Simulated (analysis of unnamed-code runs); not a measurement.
# Polaron hop: hole on O in YPO₄

In YPO₄ (I4₁/amd) one electron was removed, and the hole traps itself on an O atom with the lattice distorted round it. The picture follows the energy (PBEsol+U, 96 atoms) while all atoms move in a straight line from the structure with the hole on one atom to that with it on another, 2.4 Å away, keeping the lowest state found at each point.

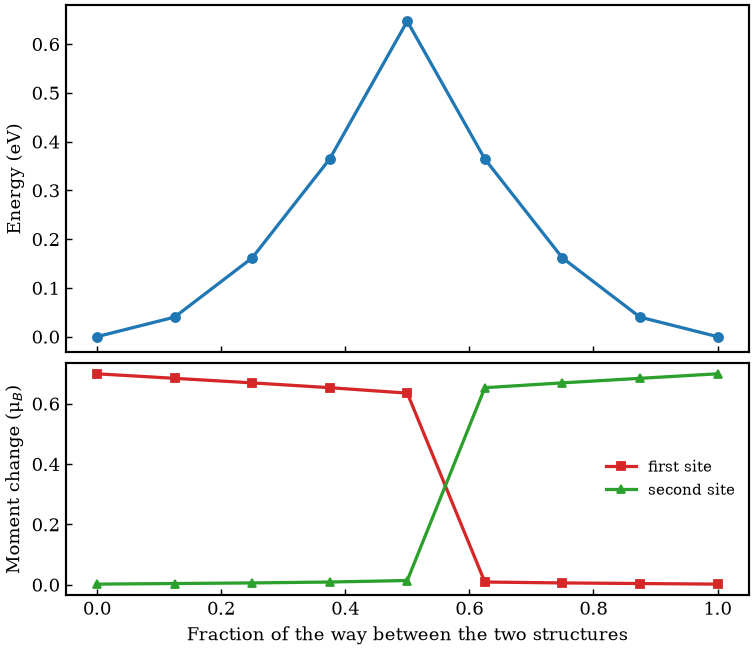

The energy rises to about 0.65 eV, where the state with the hole on the first atom crosses that with it on the second, 0.50 of the way along, and both ends are alike. At the start the hole sits on the first O atom, whose moment differs from that in the host by 0.70 μB; at the end it sits on the second. The straight line between the structures isn't the lowest path, and only a few of its points were run, so this is a rough figure for the barrier. Both the trapping and the barrier depend on the U that was chosen.

Values given without a source come from calculations.

Measured cost of this study's runs, whether or not they are used above (YPO4, 96 atoms, k-mesh 1×1×1, cutoff 420 eV), all on 4 threads of Arm Neoverse V2, shared host:

| run | level | charge | runs | wall time |
| --- | --- | --- | --- | --- |
| relaxation of atoms | PBEsol+U | 0 | 1 | 66 s |
| relaxation of atoms | PBEsol+U, spin-polarised | +1 | 2 | 2.4 to 2.5 min each |
| SCF, from a saved state | PBEsol+U, spin-polarised | +1 | 10 | 35 to 39 s each |
| SCF | PBEsol+U, spin-polarised | +1 | 1 | 46 s |

Each time is that of one step. Some steps read the files of earlier runs, which need not all be listed here.
